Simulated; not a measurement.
# Single-point calculation of Ge8Sb8Te19Se (part 1 of 2)

System: Ge8Sb8Te19Se (defect cell, 36 atoms in the cell).
Method: DFT PBE, scalar-relativistic, plane waves, PAW, spin-polarised.

The structure derives from a Materials Project entry.

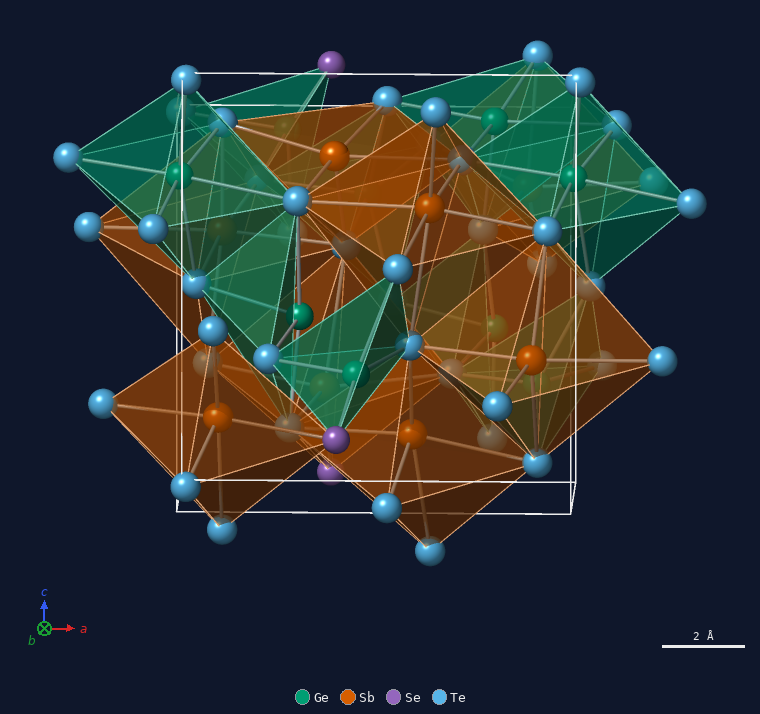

Fig. 1: The structure as given in the input (polyhedral view of the cell of the calculation, seen at an oblique angle; polyhedra are completed across the faces of the cell).

### The input
```yaml
crystal:
  lattice:
    - [6.847295, 0.0, 6.847609]
    - [-6.830977, 6.132012, 6.847609]
    - [-6.830977, -6.132012, 6.847609]
  atoms:
    - { symbol: Ge, position: [0.4825468426, 0.7847709328, 0.7664013575] }
    - { symbol: Ge, position: [0.4449274964, 0.1873213433, 0.2768960295] }
    - { symbol: Ge, position: [0.9094335777, 0.6866393083, 0.2959963768] }
    - { symbol: Ge, position: [0.9974933516, 0.2856870974, 0.7700815801] }
    - { symbol: Ge, position: [0.2810375121, 0.9869739982, 0.9393295157], spin: 0.2 }
    - { symbol: Ge, position: [0.3053631428, 0.4757816364, 0.4415615045] }
    - { symbol: Ge, position: [0.8060873057, 0.9711233187, 0.4535174489] }
    - { symbol: Ge, position: [0.8001128051, 0.4984956979, 0.925213645] }
    - { symbol: Sb, position: [0.0942305823, 0.1208973, 0.1634651869], spin: 0.2 }
    - { symbol: Sb, position: [0.1109154078, 0.6638135263, 0.6656131092] }
    - { symbol: Sb, position: [0.6312535195, 0.163431876, 0.684935274] }
    - { symbol: Sb, position: [0.5926814944, 0.6220029898, 0.1645808132] }
    - { symbol: Sb, position: [0.3921731749, 0.3620962494, 0.826528483], spin: 0.2 }
    - { symbol: Sb, position: [0.3733771163, 0.8240453002, 0.2934177539], spin: 0.2 }
    - { symbol: Sb, position: [0.8915647533, 0.3260167147, 0.3252474938] }
    - { symbol: Sb, position: [0.8877033526, 0.8360574187, 0.7900791876] }
    - { symbol: Se, position: [0.3925419299, 0.0675710494, 0.1059064359], spin: 0.2 }
    - { symbol: Te, position: [0.4243203977, 0.6303781318, 0.6281014772] }
    - { symbol: Te, position: [0.9288594634, 0.1408264582, 0.627095554] }
    - { symbol: Te, position: [0.9102544978, 0.6107438702, 0.0956932721] }
    - { symbol: Te, position: [0.2070707738, 0.8254266378, 0.8038518208] }
    - { symbol: Te, position: [0.2235689679, 0.311291275, 0.3232578352] }
    - { symbol: Te, position: [0.6959319193, 0.8165785618, 0.3291850072] }
    - { symbol: Te, position: [0.7159367401, 0.3245779179, 0.8156066385] }
    - { symbol: Te, position: [0.0106647291, 1.028739747, 0.9851137559] }
    - { symbol: Te, position: [0.0430524196, 0.5056804242, 0.5218276293] }
    - { symbol: Te, position: [0.5483760846, 1.018009174, 0.5224617504] }
    - { symbol: Te, position: [0.5279169057, 0.5365428749, 0.9759466487] }
    - { symbol: Te, position: [0.2821748251, 0.6485764088, 0.1812353366] }
    - { symbol: Te, position: [0.2958745998, 0.2045976358, 0.7026635221] }
    - { symbol: Te, position: [0.7727292465, 0.6723544315, 0.6725716788] }
    - { symbol: Te, position: [0.8032932455, 0.16868044, 0.1987953999] }
    - { symbol: Te, position: [0.0772147615, 0.8436927834, 0.3538761336] }
    - { symbol: Te, position: [0.1082952793, 0.4133796959, 0.9109187413] }
    - { symbol: Te, position: [0.6424438545, 0.8954346169, 0.8990350147] }
    - { symbol: Te, position: [0.5834223768, 0.3482760757, 0.3611771561] }
magnetization:
  spin_polarized: true
basis:
  ecutwfc: 420
  fft_grid_basis: typed
kpoints:
  mp_grid: { grid: [1, 1, 1] }
hamiltonian:
  xc: pbe
  pseudopotentials: { kind: paw }
scf:
  occupations: { method: gaussian, width: 0.05 }
output:
  forces: true
  stress: false
  eigenvalues: true
  bader: true
  write_density: true
  volumetric_format: npy
  populations: true
```

Run on 8 threads of Arm Neoverse V2, 24 GiB of memory available, shared host.

Run as:
```bash
dft run input.yaml --threads 8 --pin off --max-ram 16384MiB --backend cpu --events-out ev --progress --plain --runs-dir out
```

### Output
```
Engine: dft, aarch64-unknown-linux-gnu
Pseudopotentials: kind: paw
Pseudopotential: Ge, paw, valence charge 14, recommended cutoff 420 eV (normal), Ge.paw
Pseudopotential: Sb, paw, valence charge 15, recommended cutoff 420 eV (normal), Sb.paw
Pseudopotential: Se, paw, valence charge 16, recommended cutoff 420 eV (normal), Se.paw
Pseudopotential: Te, paw, valence charge 16, recommended cutoff 420 eV (normal), Te.paw
Functional definition: PBE
  parameter kappa = 0.804
  parameter beta = 0.06672455060314922
  exchange = pbe_x(kappa = kappa, mu = beta*pi^2/3)
  correlation = pbe_c(beta = beta)
Crystal: 36 atoms, lattice volume = 1148.691 Å³
Basis set: ecut = 420 eV, 22449 PW (Γ), exchange–correlation on 144×160×160 points (8 copies of the dense FFT grid, shifted against one another)
Bands: 332, of which v1, the nominal top of the filled ones, is band 276 counted from 1 (275 counted from 0)
Symmetry: 1 space group operations
Space group: P1 (ITA 1), of the structure as read, at distance tolerance 1.0e-4 Å
Magnetic group: BNS 1.1 (UNI 1), of the structure as read, at distance tolerance 1.0e-4 Å
k-points: 1
Non-local potential: Ge, projectors of the file, l = 0: 2, l = 1: 2, l = 2: 3, l = 3: 1
Non-local potential: Sb, projectors of the file, l = 0: 2, l = 1: 2, l = 2: 2, l = 3: 2
Non-local potential: Se, projectors of the file, l = 0: 2, l = 1: 2, l = 2: 3, l = 3: 1
Non-local potential: Te, projectors of the file, l = 0: 2, l = 1: 2, l = 2: 2, l = 3: 2
PAW form: soft (Blöchl's): semilocal exchange-correlation on the pseudo side does not see the compensation charge
PAW one-centre angular grid: Ge, 590 points (default); XC on 64 Gauss nodes
PAW one-centre angular grid: Sb, 590 points (default); XC on 64 Gauss nodes
PAW one-centre angular grid: Se, 590 points (default); XC on 64 Gauss nodes
PAW one-centre angular grid: Te, 590 points (default); XC on 64 Gauss nodes
Initial density: superposition of atomic densities (chi_scale 0.1, normalization cell, long waves kept (reshape's long-wave potential 0.23 eV rms))
Starting moments: Σ|m| = 1 μB on 5 of 36 sites
Initial wavefunctions: pseudopotential atomic-orbital guess
Functional: x = pbe(κ = 0.804, μ = 0.2195149727645171), c = pbe(β = 0.06672455060314922)
SCF iter   1: F=—  HF=-224329.785696 eV  |F-HF|=—  |Δ(HF+E_count)|=         —  Δρ=1.19e-2 (↑1.19e-2 ↓1.03e-2)  dr2=2.04e1  dr2_m=2.27e-1  M=0.000 μB ∫|m|=0.124 μB  β_m=0.30  ethr=3.10e-3  ⟨swp⟩=6.0  Hψ=2444  notcnv=0  defer=14
preconditioner: auto → Resta (q_TF=auto, 2.415 Å⁻¹)  ε∞=4.3  [insulator: Δε(μ)=0.596 eV  Ē_g=8.344 eV  σ=0.050 eV  W_gap=1.00  n_scr=268 (ndim 8)  ℏωp=15.2 eV  f_vac=0.053  D(μ)=0.00/eV (n_scr^D=0)  ε∞_Penn≈4.3]
spin=Collinear: Resta preconditioning applied to the charge; magnetization (m = ρ↑ − ρ↓) channel mixes plain (no charge-response kernel on spin).
SCF iter   2: F=—  HF=-224327.205294 eV  |F-HF|=—  |Δ(HF+E_count)|=    2.58e0  Δρ=7.59e-3 (↑7.59e-3 ↓6.50e-3)  dr2=4.49e0  dr2_m=1.12e-1  M=0.000 μB ∫|m|=0.096 μB  β_m=0.30  ethr=3.10e-3  ⟨swp⟩=2.0  Hψ=770  notcnv=0  defer=100
SCF iter   3: F=—  HF=-224326.555840 eV  |F-HF|=—  |Δ(HF+E_count)|=   6.49e-1  Δρ=4.42e-3 (↑4.42e-3 ↓3.98e-3)  dr2=5.82e-1  dr2_m=5.54e-2  M=0.000 μB ∫|m|=0.077 μB  β_m=0.30  ethr=8.13e-4  ⟨swp⟩=4.0  Hψ=776  notcnv=0  defer=104
SCF iter   4: F=—  HF=-224326.490763 eV  |F-HF|=—  |Δ(HF+E_count)|=   6.51e-2  Δρ=2.15e-3 (↑2.15e-3 ↓1.92e-3)  dr2=8.92e-2  dr2_m=2.75e-2  M=0.000 μB ∫|m|=0.061 μB  β_m=0.30  ethr=1.05e-4  ⟨swp⟩=2.0  Hψ=1324  notcnv=0  defer=104
SCF iter   5: F=—  HF=-224326.496830 eV  |F-HF|=—  |Δ(HF+E_count)|=   6.07e-3  Δρ=1.28e-3 (↑1.19e-3 ↓1.28e-3)  dr2=2.23e-2  dr2_m=1.36e-2  M=0.000 μB ∫|m|=0.048 μB  β_m=0.30  ethr=1.62e-5  ⟨swp⟩=2.0  Hψ=1114  notcnv=0  defer=104
SCF iter   6: F=—  HF=-224326.497813 eV  |F-HF|=—  |Δ(HF+E_count)|=   9.83e-4  Δρ=8.64e-4 (↑8.11e-4 ↓8.64e-4)  dr2=3.93e-3  dr2_m=6.77e-3  M=0.000 μB ∫|m|=0.037 μB  β_m=0.30  ethr=4.05e-6  ⟨swp⟩=2.0  Hψ=1112  notcnv=0  defer=104
SCF iter   7: F=—  HF=-224326.500507 eV  |F-HF|=—  |Δ(HF+E_count)|=   2.69e-3  Δρ=5.99e-4 (↑5.53e-4 ↓5.99e-4)  dr2=7.16e-4  dr2_m=3.37e-3  M=0.000 μB ∫|m|=0.029 μB  β_m=0.30  ethr=7.12e-7  ⟨swp⟩=2.0  Hψ=905  notcnv=0  defer=104
Mixer restart at iter 7: flushing history
spin-set hold released at iteration 7 (site moments contracting): the magnetisation degrees of freedom join the quasi-Newton model from the next iteration; the mixer history was flushed
SCF iter   8: F=—  HF=-224326.500944 eV  |F-HF|=—  |Δ(HF+E_count)|=   4.37e-4  Δρ=4.23e-4 (↑3.91e-4 ↓4.23e-4)  dr2=4.38e-4  dr2_m=1.67e-3  M=0.000 μB ∫|m|=0.023 μB  β_m=0.65  ethr=1.30e-7  ⟨swp⟩=2.0  Hψ=568  notcnv=0  defer=104
SCF iter   9: F=—  HF=-224326.501687 eV  |F-HF|=—  |Δ(HF+E_count)|=   7.43e-4  Δρ=2.61e-5 (↑2.46e-5 ↓2.61e-5)  dr2=7.74e-5  dr2_m=1.04e-6  M=0.000 μB ∫|m|=0.005 μB  β_m=0.73  ethr=7.94e-8  ⟨swp⟩=2.0  Hψ=932  notcnv=0  defer=104
SCF iter  10: F=—  HF=-224326.502156 eV  |F-HF|=—  |Δ(HF+E_count)|=   4.70e-4  Δρ=1.53e-5 (↑1.53e-5 ↓1.48e-5)  dr2=3.16e-5  dr2_m=3.13e-7  M=0.000 μB ∫|m|=0.003 μB  β_m=0.87  ethr=1.40e-8  ⟨swp⟩=2.0  Hψ=1216  notcnv=0  defer=104
SCF iter  11: F=—  HF=-224326.502193 eV  |F-HF|=—  |Δ(HF+E_count)|=   3.63e-5  Δρ=9.32e-6 (↑9.00e-6 ↓9.32e-6)  dr2=1.08e-5  dr2_m=5.35e-8  M=0.000 μB ∫|m|=0.001 μB  β_m=0.84  ethr=5.72e-9  ⟨swp⟩=2.0  Hψ=762  notcnv=0  defer=104
SCF iter  12: F=—  HF=-224326.502204 eV  |F-HF|=—  |Δ(HF+E_count)|=   1.14e-5  Δρ=2.84e-6 (↑2.81e-6 ↓2.84e-6)  dr2=1.46e-6  dr2_m=1.20e-9  M=0.000 μB ∫|m|=0.000 μB  β_m=0.82  ethr=1.95e-9  ⟨swp⟩=2.0  Hψ=1112  notcnv=0  defer=104
SCF iter  13: F=—  HF=-224326.502206 eV  |F-HF|=—  |Δ(HF+E_count)|=   1.61e-6  Δρ=1.27e-6 (↑1.07e-6 ↓1.27e-6)  dr2=2.75e-7  dr2_m=1.17e-9  M=0.000 μB ∫|m|=0.000 μB  β_m=0.76  ethr=2.65e-10  ⟨swp⟩=2.0  Hψ=1112  notcnv=0  defer=104
SCF iter  14: F=—  HF=-224326.502206 eV  |F-HF|=—  |Δ(HF+E_count)|=   1.09e-7  Δρ=5.93e-7 (↑5.85e-7 ↓5.93e-7)  dr2=3.05e-8  dr2_m=8.73e-10  M=0.000 μB ∫|m|=0.000 μB  β_m=0.88  ethr=1.81e-11  ⟨swp⟩=13.0  Hψ=3344  notcnv=0
SCF iter  15: F=-224326.502206 eV  HF=-224326.502206 eV  |F-HF|=2.39e-9  |Δ(HF+E_count)|=   7.32e-8  Δρ=2.63e-7 (↑2.63e-7 ↓2.61e-7)  dr2=1.02e-8  dr2_m=5.28e-11  M=0.000 μB ∫|m|=0.000 μB  ethr=5.52e-12  ⟨swp⟩=3.0  Hψ=1776  notcnv=0
SCF 1 converged in 15 iterations: F = -224326.502206 eV  dr2 = 1.02e-8
  greatest PAW one-centre occupation: 1.000 electrons in one spin orbital (limit 2), on the Se atom at site 16 (counted from 0), in its partial waves of l = 2
```

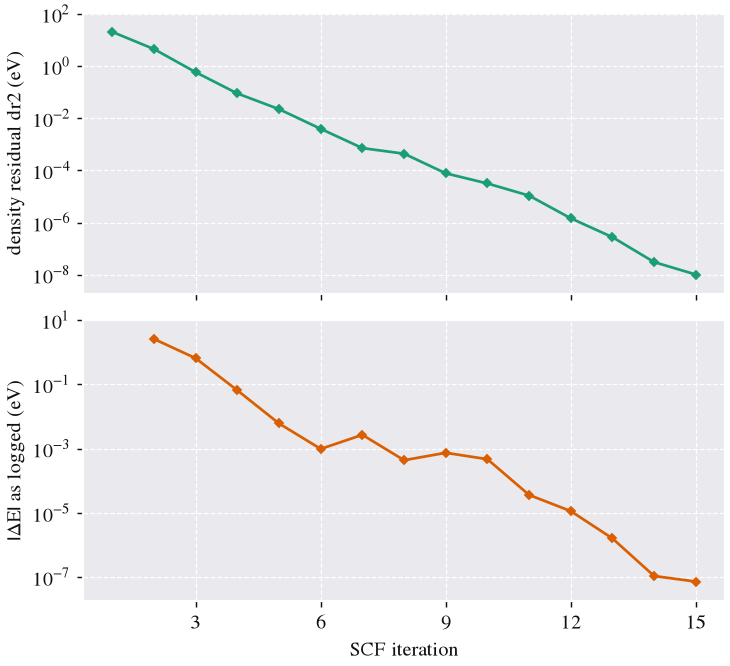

Fig. 2: Convergence of the self-consistent field: density residual dr2 and size of the energy change against the SCF iteration. The residual falls at every step.

```
WARN: the starting moments were not kept: the SCF closed with an absolute magnetisation of 5.0e-5 μB, where they sum to 1 μB in size (5 sites). That is at most 0.1 of that sum. Measured as dr2_m measures the in/out step, that magnetisation stands 2.0e-11 eV from none, at or under the dr2_threshold of 1.0e-7 eV: it is no larger than a step whose dr2_m would equal this threshold. The system may hold no moment; this SCF shows only that its start led to no more than that. To try another start: raise the starting moments (crystal.atoms[].spin, magnetization.per_species, magnetization.initial_magnetization, or on a non-collinear deck that types none of these the spinor_matrix: blocks that start its atoms; where the total moment is fixed, keep their sum and leave initial_magnetization as it is; typed ones take the place of any that the run laid by itself, positive ones on a crystal's lanthanoids without a Hubbard term where scf.initial_density.shell_occupations: [] is typed) or, if the notice of its spin-set hold's release reads "site moments contracting" or "site moments show no strong build", lengthen the hold (scf.mixing.spin_hold: { on: { confirm: 4 } }). Each may lead to a state that holds a moment. A second SCF, from the converged charge density, with the starting moments and any scf.initial_density.shell_occupations laid on it anew, would have followed, and was not run: the deck does not ask for one (magnetization.retry_lost_moments is false, the default). To let it run, set magnetization.retry_lost_moments: true and run the deck again, where that key's refused combinations let it; where memory then withholds it, that run's warning says so.
SCF converged after 15 iterations
Magnetization: 0.0000 μB (276.0000 up, 276.0000 down)
Absolute magnetization: 0.0001 μB (∫|ρ↑−ρ↓|, with the PAW one-centre terms)
Spin contamination: 0.0000 ħ² per cell (⟨S²⟩ above its minimum at these occupations)
Per-site moments (μB) at R_I (Å): [(-1.1784560447093941e-7, 1.1433349895586984), (4.734577608603336e-8, 1.1317008605048937), (-1.9135797785501428e-7, 1.0997538950903083), (-2.630486493056091e-7, 1.1601854964999387), (-1.0328863896770253e-6, 1.1042258064913566), (-4.3005460359816946e-7, 1.1428887015963993), (-1.765488515915591e-7, 1.129271566599568), (-8.46037767466658e-8, 1.1290231266812933), (-1.8309897863220006e-6, 1.150951580794591), (-7.716456566956888e-7, 1.2355791821573914), (-2.2231050685580624e-7, 1.215285871140222), (-2.3185568648804602e-7, 1.1539729618100691), (-2.838291653213588e-6, 1.1901555688750003), (-1.6799959629441395e-6, 1.1156069225565906), (-1.8602563675433404e-7, 1.1888769939974517), (-9.048783371366006e-8, 1.1937240899813373), (-2.526688124328026e-7, 1.1042258064913566), (1.7443788367150183e-6, 1.191698681237646), (-9.142815712768943e-8, 1.1810597314536504), (-2.9755291631746823e-9, 1.1460266773225596), (2.170076876538169e-7, 1.1433349895586984), (4.65591407010148e-7, 1.1317008605048937), (3.396892346167903e-7, 1.0997538950903083), (4.1188650170705533e-7, 1.1737594039552777), (1.7548442231416454e-6, 1.1347343534020637), (6.417173921100943e-7, 1.1428887015963993), (1.2229715683421764e-7, 1.129271566599568), (1.629335289398381e-7, 1.1435757319495627), (2.1466677677861887e-6, 1.153635367953159), (1.8166334698684676e-6, 1.1531332763436464), (1.0829134556142744e-8, 1.1290231266812933), (9.894188820074764e-7, 1.1665894480961883), (1.0669377399671807e-6, 1.1175456303087128), (7.673119304701538e-7, 1.1601854964999387), (2.613887032343251e-7, 1.1639820470755755), (1.9228308294899277e-7, 1.1412092328066605)]
Free energy (F): -224326.502206 eV
Harris-Foulkes:  -224326.502206 eV  (|F-HF|=2.39e-9)
Internal energy: -224326.502206 eV  (E = F + TS)
E sigma→0 (E₀):  -224326.502206 eV
Fermi energy:    8.269250 eV
```

The run behind this (36 atoms in its input) took 44 s (wall time) on 8 threads of Arm Neoverse V2. The machine was shared, so the time is rough. The program was a development build.
